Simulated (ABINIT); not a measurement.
**AlN (P6_3/mmc): G0W0 in ABINIT against the k mesh**

Aim: move the k mesh of a G0W0 run on AlN (P6_3/mmc) over a wide range.

Method: LDA and many-body steps on it, plane waves, in ABINIT 10.8.3.

**1. The structure**

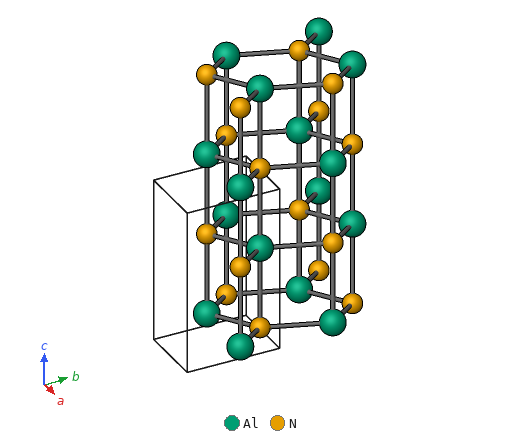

The starting structure, seen slightly off an axis (aluminium teal, nitrogen orange). 2×2×2 cells are drawn.

The cell and positions are those that the Materials Project relaxed with its own functionals (PBE, PBE+U or r2SCAN), kept fixed. This is not the form that AlN usually takes at ambient conditions.

**2. Empty states on the mesh, 3×3×2 mesh, 80 bands**

This step: ABINIT 10.8.3; DFT, LDA, plane waves, norm-conserving pseudopotentials.

The sums over transitions need many empty states on a uniform mesh; this step solves for them.

File run.abi:

```
acell 3*1.0 Angstrom
rprim 
  3.312115741816 -0.000000000004 0.000000000000
  -1.656057870905 2.868376372688 0.000000000000
  0.000000000000 0.000000000000 4.187563000000
ntypat 2
znucl 13 7
natom 4
typat 1 1 2 2
xred 
  0.333333333333 0.666666666667 0.750000000000
  0.666666666667 0.333333333333 0.250000000000
  0.333333333333 0.666666666667 0.250000000000
  0.666666666667 0.333333333333 0.750000000000
pp_dirpath "pseudos"
pseudos "Al.upf, N.upf"
ecut 36
ngkpt 3 3 2
nshiftk 1
shiftk 0 0 0
kptopt 1
chksymbreak 0
irdden 1
istwfk *1
nband 80
prtvol 0
optdriver 6
gwr_task "HDIAGO"
paral_kgb 0
occopt 1
indata_prefix "in"
outdata_prefix "out"
tmpdata_prefix "tmp"
```

Run with:

```sh
$ OMP_NUM_THREADS=1 mpirun -n 4 abinit run.abi > log
```

Numbers of over 12 decimals in the logs are rounded to 6 here.

The program printed:

```text
.Version 10.8.3 of ABINIT. v10.8.2 released Aug 2026.

 Symmetries : space group P6_3/m m c (#194); Bravais hP (primitive hexag.)
[... echo of the input left out ...]
== DATASET  1 ==================================================================
-   mpi_nproc: 4, omp_nthreads: 1 (-1 if OMP is not activated)

--- !DatasetInfo
iteration_state: {dtset: 1, }
dimensions: {natom: 4, nkpt: 6, mband: 80, nsppol: 1, nspinor: 1, nspden: 1, mpw: 2794, }
cutoff_energies: {ecut:  36.0, pawecutdg:  -1.0, }
[...]
Direct band gap semiconductor
 Fundamental gap:     3.298 (eV)
   VBM:     7.479 (eV) at k: [ 0.0000E+00,  0.0000E+00,  0.0000E+00]
   CBM:    10.777 (eV) at k: [ 0.0000E+00,  0.0000E+00,  0.0000E+00]
 Direct gap:         3.298 (eV) at k: [ 0.0000E+00,  0.0000E+00,  0.0000E+00]

== END DATASET(S) ==============================================================
================================================================================

 -outvars: echo values of variables after computation  --------
           etotal      0.0000000000E+00
            nband          80
             nkpt           6
          spgroup         194
 [... the other variables as echoed above ...]

 Calculation completed.
```

Wall time 27 s (4 MPI ranks of Arm Neoverse V2, shared host); peak memory 1.9 GiB.

Numbers from this step:

```yaml
gap: 3.298 eV
k_of_the_valence_top: 0, 0, 0
k_of_the_conduction_bottom: 0, 0, 0
least_direct_gap: 3.298 eV
k_points_computed: 6
lowest_point_of_the_top_converged_band_above_the_valence_top: 62.0673 eV
```

On this mesh the gap is 3.298 eV.

The density comes from a self-consistent run that is not shown.

**3. Empty states on the mesh, 3×3×1 mesh, 28 bands**

Edit run.abi of step 2 so:

```diff
@@ -17,3 +17,3 @@
 ecut 36
-ngkpt 3 3 2
+ngkpt 3 3 1
 nshiftk 1
@@ -22,10 +22,10 @@
 chksymbreak 0
+iscf -2
 irdden 1
 istwfk *1
-nband 80
+nband 28
+nbdbuf 4
+tolwfr 1e-09
+nstep 60
 prtvol 0
-optdriver 6
-gwr_task "HDIAGO"
-paral_kgb 0
-occopt 1
 indata_prefix "in"
```

The program printed:

```text
.Version 10.8.3 of ABINIT. v10.8.2 released Aug 2026.

 Symmetries : space group P6_3/m m c (#194); Bravais hP (primitive hexag.)
[... echo of the input left out ...]
== DATASET  1 ==================================================================
-   mpi_nproc: 4, omp_nthreads: 1 (-1 if OMP is not activated)
-    --> not optimal distribution: autoparal keyword recommended in input file <--

--- !DatasetInfo
iteration_state: {dtset: 1, }
dimensions: {natom: 4, nkpt: 3, mband: 28, nsppol: 1, nspinor: 1, nspden: 1, mpw: 2774, }
cutoff_energies: {ecut:  36.0, pawecutdg:  -1.0, }
[...]
0.39603    0.43142    0.57190    0.57190    0.68118    0.68118    0.70279    0.71188
   0.71188    0.74011    0.86446    0.86446    0.90598    0.94189    1.09291    1.09464
   1.16813    1.16813    1.25532    1.25532
 prteigrs : prtvol=0 or 1, do not print more k-points.

== END DATASET(S) ==============================================================
================================================================================

 -outvars: echo values of variables after computation  --------
            nband          28
             nkpt           3
          spgroup         194
 [... the other variables as echoed above ...]

 Calculation completed.
```

The job ended after 2.7 s (4 MPI ranks; peak memory 0.07 GiB).

Numbers from this step:

```
gap                                                           : 3.298 eV
k of the valence top                                          : 0, 0, 0
k of the conduction bottom                                    : 0, 0, 0
least direct gap                                              : 3.298 eV
k points computed                                             : 3
lowest point of the top converged band, above the valence top : 22.00 eV
```

On this mesh the gap is 3.298 eV.

**4. Empty states on the mesh, 3×3×4 mesh, 28 bands**

Edit run.abi of step 3 so:

```diff
@@ -17,3 +17,3 @@
 ecut 36
-ngkpt 3 3 1
+ngkpt 3 3 4
 nshiftk 1
```

The program printed:

```text
.Version 10.8.3 of ABINIT. v10.8.2 released Aug 2026.

 Symmetries : space group P6_3/m m c (#194); Bravais hP (primitive hexag.)
[... echo of the input left out ...]
== DATASET  1 ==================================================================
-   mpi_nproc: 4, omp_nthreads: 1 (-1 if OMP is not activated)

--- !DatasetInfo
iteration_state: {dtset: 1, }
dimensions: {natom: 4, nkpt: 9, mband: 28, nsppol: 1, nspinor: 1, nspden: 1, mpw: 2799, }
cutoff_energies: {ecut:  36.0, pawecutdg:  -1.0, }
[...]
0.39603    0.43142    0.57190    0.57190    0.68118    0.68118    0.70279    0.71188
   0.71188    0.74011    0.86446    0.86446    0.90598    0.94189    1.09291    1.09464
   1.16813    1.16813    1.25532    1.25532
 prteigrs : prtvol=0 or 1, do not print more k-points.

== END DATASET(S) ==============================================================
================================================================================

 -outvars: echo values of variables after computation  --------
            nband          28
             nkpt           9
          spgroup         194
 [... the other variables as echoed above ...]

 Calculation completed.
```

It took 4.8 s on 4 MPI ranks; peak memory 0.25 GiB.

This step gave:

```yaml
gap: 3.298 eV
k_of_the_valence_top: 0, 0, 0
k_of_the_conduction_bottom: 0, 0, 0
least_direct_gap: 3.298 eV
k_points_computed: 9
lowest_point_of_the_top_converged_band_above_the_valence_top: 22.00 eV
```

On this mesh the gap is 3.298 eV.

**5. Empty states on the mesh, 6×6×4 mesh, 28 bands**

Edit run.abi of step 4 so:

```diff
@@ -17,3 +17,3 @@
 ecut 36
-ngkpt 3 3 4
+ngkpt 6 6 4
 nshiftk 1
```

The program printed:

```text
.Version 10.8.3 of ABINIT. v10.8.2 released Aug 2026.

 Symmetries : space group P6_3/m m c (#194); Bravais hP (primitive hexag.)
[... echo of the input left out ...]
== DATASET  1 ==================================================================
-   mpi_nproc: 4, omp_nthreads: 1 (-1 if OMP is not activated)

--- !DatasetInfo
iteration_state: {dtset: 1, }
dimensions: {natom: 4, nkpt: 21, mband: 28, nsppol: 1, nspinor: 1, nspden: 1, mpw: 2799, }
cutoff_energies: {ecut:  36.0, pawecutdg:  -1.0, }
[...]
0.39603    0.43142    0.57190    0.57190    0.68118    0.68118    0.70279    0.71188
   0.71188    0.74011    0.86446    0.86446    0.90598    0.94189    1.09291    1.09464
   1.16813    1.16813    1.25532    1.25532
 prteigrs : prtvol=0 or 1, do not print more k-points.

== END DATASET(S) ==============================================================
================================================================================

 -outvars: echo values of variables after computation  --------
            nband          28
             nkpt          21
          spgroup         194
 [... the other variables as echoed above ...]

 Calculation completed.
```

The job ended after 7.6 s (4 MPI ranks; peak memory 0.27 GiB; 30 s of CPU time).

Numbers from this step:

```yaml
gap: 3.298 eV
k_of_the_valence_top: 0, 0, 0
k_of_the_conduction_bottom: 0, 0, 0
least_direct_gap: 3.298 eV
k_points_computed: 21
lowest_point_of_the_top_converged_band_above_the_valence_top: 20.04 eV
```

On this mesh the gap is 3.298 eV.

**6. Screening, 3×3×1 mesh, 24 bands, screening to 106.1 eV**

The RPA dielectric matrix is built and inverted for each q.

This step: RPA screening on LDA, plane waves, norm-conserving pseudopotentials.

Edit run.abi of step 5 so:

```diff
@@ -17,3 +17,3 @@
 ecut 36
-ngkpt 6 6 4
+ngkpt 3 3 1
 nshiftk 1
@@ -22,10 +22,11 @@
 chksymbreak 0
-iscf -2
-irdden 1
 istwfk *1
-nband 28
-nbdbuf 4
-tolwfr 1e-09
-nstep 60
-prtvol 0
+occopt 1
+irdwfk 1
+optdriver 3
+nband 24
+ecuteps 3.9
+inclvkb 2
+awtr 1
+symchi 1
 indata_prefix "in"
```

The program printed:

```text
.Version 10.8.3 of ABINIT. v10.8.2 released Aug 2026.

 Symmetries : space group P6_3/m m c (#194); Bravais hP (primitive hexag.)
[... echo of the input left out ...]
== DATASET  1 ==================================================================
-   mpi_nproc: 4, omp_nthreads: 1 (-1 if OMP is not activated)

--- !DatasetInfo
iteration_state: {dtset: 1, }
dimensions: {natom: 4, nkpt: 3, mband: 24, nsppol: 1, nspinor: 1, nspden: 1, mpw: 2774, }
cutoff_energies: {ecut:  36.0, pawecutdg:  -1.0, }
electrons: {nelect:   1.60000000E+01, charge:   0.00000000E+00, occopt:   1.00000000E+00, tsmear:   1.00000000E-02, }

 SCREENING: Calculation of the susceptibility and dielectric matrices

 Based on a program developped by R.W. Godby, V. Olevano, G. Onida, and L. Reining.
 Incorporated in ABINIT by V. Olevano, G.-M. Rignanese, and M. Torrent.
.Using double precision arithmetic ; gwpc =  8

[... cell and pseudopotentials left out ...]
--------------------------------------------------------------------------------

 ==== K-mesh for the wavefunctions ====
 Number of points in the irreducible wedge :     3
[... list of points left out ...]
 Together with 24 symmetry operations and time-reversal symmetry
 yields     9 points in the full Brillouin Zone.

 ==== Q-mesh for the screening function ====
 Number of points in the irreducible wedge :     3
[... list of points left out ...]
 Together with 24 symmetry operations and time-reversal symmetry
 yields     9 points in the full Brillouin Zone.

 setmesh: FFT mesh size selected  =    24x   24x   30
          total number of points  =        17280

 vcoul_init : cutoff-mode = AUXILIARY_FUNCTION
 q-points for optical limit:   1
     1)      0.000010    0.000020    0.000030

- screening: taking advantage of time-reversal symmetry
- Maximum band index for partially occupied states nbvw = 8
- Remaining bands to be divided among processors   nbcw = 16
- Number of bands treated by each node ~4

 Number of electrons calculated from density =   16.0000; Expected =   16.0000
 average of density, n =  0.059596
 r_s =    1.5882
 omega_plasma =   23.5486 [eV]

 calculating chi0 at frequencies [eV] :
  1    0.000000E+00    0.000000E+00
  2    0.000000E+00    2.354864E+01

--------------------------------------------------------------------------------
  q-point number  1        q = ( 0.000000, 0.000000, 0.000000) [r.l.u.]
--------------------------------------------------------------------------------
[... chi0 elements left out ...]
 For q-point:  0.000010 0.000020 0.000030
  dielectric constant =   5.2435
  dielectric constant without local fields =   5.6685

  Average fulfillment of the sum rule on Im[epsilon] for q-point    1 :     29.32  [%]
[... wings left out ...]
  q-point number  2        q = ( 0.333333, 0.000000, 0.000000) [r.l.u.]
--------------------------------------------------------------------------------
[... chi0 elements left out ...]
  Average fulfillment of the sum rule on Im[epsilon] for q-point    2 :     48.46  [%]

 [... 1 further q-points ...]
```

Elapsed: 2 s, on 4 MPI ranks; peak memory 0.09 GiB; 7.7 s of CPU time.

Numbers from this step:

```
ε∞ with local fields, on this mesh, along the program's q direction : 5.244
the same without local fields                                       : 5.668
plasma frequency                                                    : 23.55 eV
plane waves in the screening matrix                                 : 97
```

Local fields lower ε∞ by 7 %. On a Γ-centred mesh this coarse the value itself is usually too large, while a short band sum pulls it down.

**7. 3×3×1**

This step: G0W0 on LDA, plane waves, norm-conserving pseudopotentials.

Edit run.abi of step 6 so:

```diff
@@ -25,8 +25,15 @@
 irdwfk 1
-optdriver 3
+optdriver 4
 nband 24
+gwcalctyp 0
+ecutsigx 36
+symsigma 1
+nkptgw 1
+kptgw 
+  0.0000000000 0.0000000000 0.0000000000
+bdgw 
+  6 10
 ecuteps 3.9
-inclvkb 2
-awtr 1
-symchi 1
+irdscr 1
+ppmodel 1
 indata_prefix "in"
```

The program printed:

```text
.Version 10.8.3 of ABINIT. v10.8.2 released Aug 2026.

 Symmetries : space group P6_3/m m c (#194); Bravais hP (primitive hexag.)
[... echo of the input left out ...]
== DATASET  1 ==================================================================
-   mpi_nproc: 4, omp_nthreads: 1 (-1 if OMP is not activated)

--- !DatasetInfo
iteration_state: {dtset: 1, }
dimensions: {natom: 4, nkpt: 3, mband: 24, nsppol: 1, nspinor: 1, nspden: 1, mpw: 2774, }
cutoff_energies: {ecut:  36.0, pawecutdg:  -1.0, }
electrons: {nelect:   1.60000000E+01, charge:   0.00000000E+00, occopt:   1.00000000E+00, tsmear:   1.00000000E-02, }

 SIGMA: Calculation of the GW corrections

 Based on a program developped by R.W. Godby, V. Olevano, G. Onida, and L. Reining.
 Incorporated in ABINIT by V. Olevano, G.-M. Rignanese, and M. Torrent.
.Using double precision arithmetic ; gwpc =  8

[... cell and pseudopotentials left out ...]
--------------------------------------------------------------------------------

 ==== K-mesh for the wavefunctions ====
 Number of points in the irreducible wedge :     3
[... list of points left out ...]
 Together with 24 symmetry operations and time-reversal symmetry
 yields     9 points in the full Brillouin Zone.

 ==== Q-mesh for screening function ====
 Number of points in the irreducible wedge :     3
[... list of points left out ...]
 Together with 24 symmetry operations and time-reversal symmetry
 yields     9 points in the full Brillouin Zone.

 vcoul_init : cutoff-mode = AUXILIARY_FUNCTION
 q-points for optical limit:   1
     1)      0.000010    0.000020    0.000030
 setmesh: FFT mesh size selected  =    36x   36x   48
          total number of points  =        62208

 Number of electrons calculated from density =   16.0000; Expected =   16.0000
 average of density, n =  0.059596
 r_s =    1.5882
 omega_plasma =   23.5486 [eV]

 === KS Band Gaps ===
  >>>> For spin  1
   Minimum direct gap =   3.2978 [eV], located at k-point      :   0.0000  0.0000  0.0000
   Fundamental gap    =   3.2978 [eV], Top of valence bands at :   0.0000  0.0000  0.0000
                                       Bottom of conduction at :   0.0000  0.0000  0.0000
 SIGMA fundamental parameters:
 PLASMON POLE MODEL  1
 number of plane-waves for SigmaX                 2763
 number of plane-waves for SigmaC and W             97
 number of plane-waves for wavefunctions          2763
 number of bands                                    24
 number of independent spin polarizations            1
 number of spinorial components                      1
 number of k-points in IBZ                           3
 number of q-points in IBZ                           3
 number of symmetry operations                      24
 number of k-points in BZ                            9
 number of q-points in BZ                            9
 number of frequencies for dSigma/dE                 9
 frequency step for dSigma/dE [eV]                0.25
 number of omega for Sigma on real axis              0
 max omega for Sigma on real axis  [eV]           0.00
 zcut for avoiding poles [eV]                     0.10

 EPSILON^-1 parameters (SCR file):
 dimension of the eps^-1 matrix on file             97
 dimension of the eps^-1 matrix used                97
 number of plane-waves for wavefunctions          2763
 number of bands                                    24
 number of q-points in IBZ                           3
 number of frequencies                               2
 number of real frequencies                          1
 number of imag frequencies                          1

 matrix elements of self-energy operator (all in [eV])

 Perturbative Calculation

--- !SelfEnergy_ee
iteration_state: {dtset: 1, }
kpoint     : [   0.000,    0.000,    0.000, ]
spin       : 1
KS_gap     :    3.298
QP_gap     :    4.438
Delta_QP_KS:    1.140
data: !SigmaeeData |
     Band     E0 <VxcDFT>   SigX SigC(E0)      Z dSigC/dE  Sig(E)    E-E0       E
        6   5.877 -16.548 -20.457   4.108   0.797  -0.254 -16.389   0.159   6.035
        7   5.877 -16.548 -20.457   4.108   0.797  -0.254 -16.389   0.159   6.035
        8   7.479 -17.343 -20.734   3.767   0.798  -0.253 -17.043   0.300   7.779
        9  10.777 -12.524  -7.730  -3.048   0.825  -0.212 -11.083   1.441  12.217
       10  11.740 -10.537  -5.260  -3.415   0.835  -0.197  -8.982   1.555  13.294

== END DATASET(S) ==============================================================
================================================================================

 -outvars: echo values of variables after computation  --------
           etotal      0.0000000000E+00
            nband          24
             nkpt           3
          spgroup         194
 [... the other variables as echoed above ...]

 Calculation completed.
```

It took 1.9 s on 4 MPI ranks; peak memory 0.1 GiB.

Numbers from this step:

```
G0W0 gap on the points computed              : 4.438 eV
starting gap on the mesh                     : 3.298 eV
k of the valence top                         : 0, 0, 0
k of the conduction bottom                   : 0, 0, 0
Z at the valence top                         : 0.798
Z at the conduction bottom                   : 0.825
least direct G0W0 gap on the computed points : 4.438 eV
```

(Continued in part 2 of 2.)

[Paths, hosts, dates, memory and timing lines, banners, echoed tables and standing remarks are left out of the program output.]

[Logs are printed without paths, hosts, clocks, repeated set-up lines and the standing remarks that a program may print on its own settings, such as how far it seeks lower states.]

[Runs of the session that timed out or met a known fault of the program may be left out.]

[Hosts, paths, dates, database ids (printed as entryN), source tags and the programs' standing remarks are cut or masked in the printed files.]

[G0W0 gaps are taken among the corrected bands and points alone; a level outside them can change the order at an edge.]

[Where the unnamed code stands beside ABINIT at settings called matched, ABINIT's density can come from a denser mesh and the files from another edition; pairs whose starting gaps differed by over 0.03 eV were left out, so agreement reads better than it is.]
